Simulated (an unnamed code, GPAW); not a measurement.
# Cost against accuracy in the optics of SrVS3 (model structure), part 2 of 2

Settings are changed, step by step, from a base run on SrVS3 (model structure). The cell was made here by substitution or stacking, whether or not such a phase is known. It was built so: All O replaced by S in the Pm-3m structure of SrVO3. The cell is first relaxed with the unnamed code.

GPAW 26.7.0; DFT, PBE, plane-wave PAW (GPAW data sets), scalar-relativistic, RPA, optical limit.

So far. Step 3 (Ground state): There are states at the Fermi level within the smearing, so the occupations stay smeared and the carriers get a Drude term. Step 5 (Dielectric function, RPA): The Im ε, E ∥ x has a distinct peak at 4.89 eV. 

### Step 7. Tetrahedron sum (continued)

The Im ε has structure finer than the step of the table below, so its rows give means over 2 eV, whole bins alone (the curve runs from 0.305 to 18.6 eV). Peaks (eV: height): base run 4.9: 7.09; tetrahedron sum 5.2: 6.80, 8.3: 3.58.

The runs together. The Im ε by photon energy; means over each step:

```tsv
photon energy (eV)	base run	tetrahedron sum
2	10.7	11.6
4	4.27	4.11
6	4.69	4.92
8	3.09	3.16
10	2.74	2.77
12	1.66	1.66
14	1.16	1.16
16	1.05	1.07
```

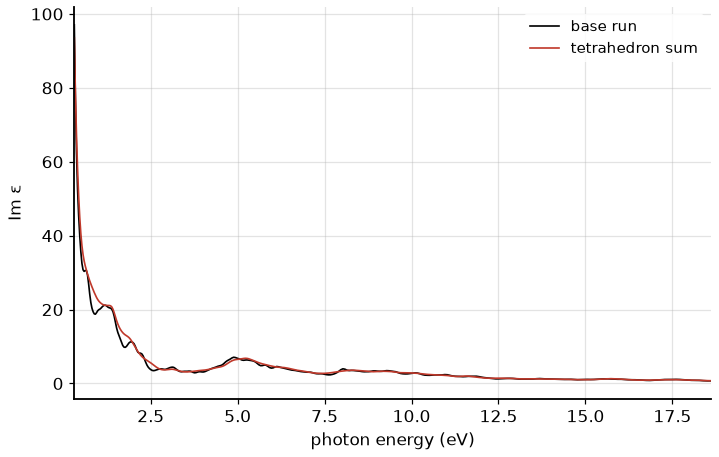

Im ε, plotted against photon energy.

### Step 8. Coarser mesh, 4×4×4

A change of the response mesh tests the sum over the zone.

This step: DFT, PBE, plane-wave PAW (GPAW data sets), scalar-relativistic, bands at fixed density (GPAW 26.7.0).

The input, nscf.py:

```python
from ase.dft.bandgap import bandgap
from gpaw import GPAW, FermiDirac

calc = GPAW('gs.gpw').fixed_density(kpts={'size': (4, 4, 4), 'gamma': True}, nbands=62, convergence={'bands': 56},
                                    occupations=FermiDirac(0.05), txt='nscf.txt')
print('gap (eV)', bandgap(calc, output=None)[0])
print('direct gap (eV)', bandgap(calc, direct=True, output=None)[0])
print('top band over the Fermi level (eV)', min(calc.get_eigenvalues(kpt=k)[55] for k in range(len(calc.get_ibz_k_points()))) - calc.get_fermi_level())
calc.write('full.gpw', mode='all')
```

Launch:

```bash
$ OMP_NUM_THREADS=1 python nscf.py
```

Numbers of over 12 decimals in the logs are rounded to 6 here.

What it wrote:

```text
Diagonalizing LCAO Hamiltonian
Converting LCAO to pw mode
convergence criteria:
- Maximum integral of absolute [eigenst]ate change: 4e-08 eV^2 / valence electron
maximum number of iterations: 150

SCF iterations
|iter     |      energy | eigst |  dens |  magmom |
|iter:   1||             | +3.19 |       |  +0.7871|
|iter:   2||             | +2.10 |       |  +0.7871|
|iter:   3||             | +1.15 |       |  +0.7871|
[...]
|iter:  12||             | -5.98 |       |  +0.7871|
|iter:  13||             | -6.65 |       |  +0.7871|
|iter:  14||             | -7.44c|       |  +0.7871|
SCF steps: 14
  __  _  _
 | _ |_)|_||  |
 |__||  | ||/\| - 26.7.0

Versions:
  Python: 3.12.14
  ASE:    3.29.0
  Numpy:  2.5.5
  Scipy:  1.18.1
  Libxc:  7.0.0

Input parameters:
  mode=PW(ecut=400.0),
  convergence={'bands': 56},
  gpts=array([24, 24, 24]),
  kpts=MonkhorstPack(size=(4, 4, 4), gamma=True),
  maxiter=150,
  nbands=62,
  occupations=Occupations(name='fermi-dirac', width=0.05, fixmagmom=False),
  parallel={},
  xc=XC(name='PBE')

--- standard output ---
gap (eV) 0.0
direct gap (eV) 0.0
top band over the Fermi level (eV) 18.684747
```

### Step 9. Dielectric function on the coarser mesh, 4×4×4

The spectrum is a sum over the zone, so the mesh is the first thing to converge.

This step: DFT, PBE, plane-wave PAW (GPAW data sets), scalar-relativistic, RPA, optical limit (GPAW 26.7.0).

The input, df.py:

```python
from gpaw.response.df import DielectricFunction

df = DielectricFunction('full.gpw', frequencies={'type': 'nonlinear', 'domega0': 0.03, 'omega2': 8},
                        ecut=50,
                        eta=0.1,
                        nbands=56,
                        rate=0.1,
                        txt='df.txt')
for direction in ['x']:
    df.get_dielectric_function(xc='RPA', direction=direction, filename=f'df_{direction}.csv')
```

Launch:

```bash
$ OMP_NUM_THREADS=1 python df.py
```

What it wrote:

```text
Using integrator: PointIntegrator
NonLinearFrequencyDescriptor(from 0.000 to 87.150 eV, 528 points)
Nonperiodic BCs:  [False False False]
Using integrator: PointIntegrator
NonLinearFrequencyDescriptor(from 0.000 to 87.150 eV, 528 points)
Nonperiodic BCs:  [False False False]
Using integrator: PointIntegrator

Calculating chi0 body with:
    Ground state adapter containing:
    Number of spins: 2
    Number of kpoints: 64
    Number of irreducible kpoints: 10
    Number of completely occupied states: 17
    Number of partially occupied states: 25

[...]
Integral kind: spectral function wings

Calculating drude chi0 with:
    Number of frequency points:528
    Plasma frequency decay rate: 0.1 eV

    Ground state adapter containing:
    Number of spins: 2
    Number of kpoints: 64
    Number of irreducible kpoints: 10
    Number of completely occupied states: 17
    Number of partially occupied states: 25

Symmetries of q_c:
    Direct symmetries (Uq -> q): 48
    Indirect symmetries (TUq -> q): 0
In total 48 allowed symmetries.

10 groups of equivalent kpoints. 84.375% reduction.

Integral kind: intraband
Plasma frequency:
[[2.56+0.j 0.  +0.j 0.  +0.j]
 [0.  +0.j 2.56+0.j 0.  +0.j]
 [0.  +0.j 0.  +0.j 2.56+0.j]]
```

The sum runs over mesh points 0.34 Å⁻¹ apart with no interpolation, so peaks are partly noise of the mesh, and the Drude plasma energy, a sum over the Fermi surface, isn't converged.

The Im ε has structure finer than the step of the table below, so its rows give means over 1 eV, whole bins alone (the curve runs from 0.305 to 18.6 eV). Peaks (eV: height): base run 4.9: 7.09; dielectric function on the coarser mesh, 4×4×4 1.1: 29.4, 1.6: 20.3, 2.8: 9.71, 4.6: 6.78.

The runs together. The Im ε by photon energy; means over each step:

```tsv
photon energy (eV)	base run	dielectric function on the coarser mesh, 4×4×4
1	22.5	22.9
2	9.38	10.0
3	3.77	6.20
4	3.55	3.54
5	6.27	5.35
6	4.55	4.68
7	3.06	3.05
8	3.16	2.93
9	3.31	2.73
10	2.66	2.99
11	2.16	2.11
12	1.66	1.64
13	1.26	1.20
14	1.19	1.07
15	1.09	1.24
16	1.11	1.02
17	0.942	0.973
18	0.911	0.786
```

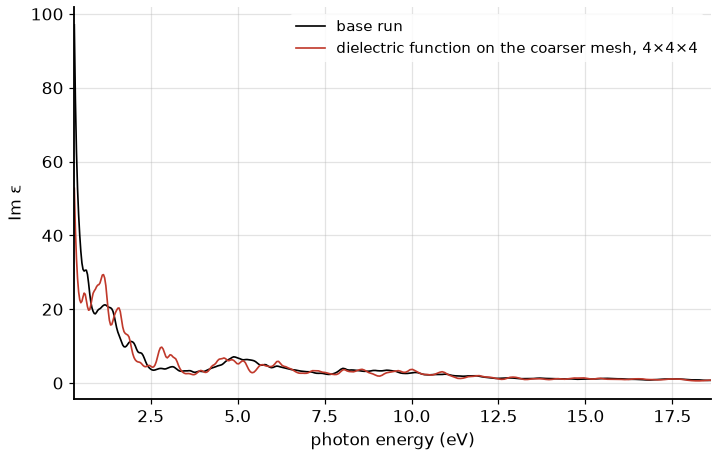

Im ε against photon energy.

### Step 10. What came out

In words: The carriers' damping of 0.1 eV is typed, not computed; it shapes the response at the lowest energies. The magnetic state comes from one start and need not be the lowest. The curves end at 19 eV, about where the summed bands run out. In this version of GPAW the matrix elements of the optical limit are incomplete, which can lower ε − 1 by up to a tenth where first-row anions or d states rule, and shift it by more in d metals. GPAW's carrier term has the form −ωp²/(ω + i·rate)², which damps like twice the rate and fails at low energy, so the curves leave the lowest energies out. In the base run the sum runs over mesh points 0.17 Å⁻¹ apart with no interpolation, so peaks are partly noise of the mesh, and the Drude plasma energy, a sum over the Fermi surface, isn't converged.

[Machine, clock and banner lines and Python warnings are left out of the logs.]

[Logs are printed without paths, hosts, clocks, repeated set-up lines and the standing remarks that a program may print on its own settings, such as how far it seeks lower states.]

[Hosts, paths, dates, database ids (printed as entryN), source tags and the programs' standing remarks are cut or masked in the printed files.]
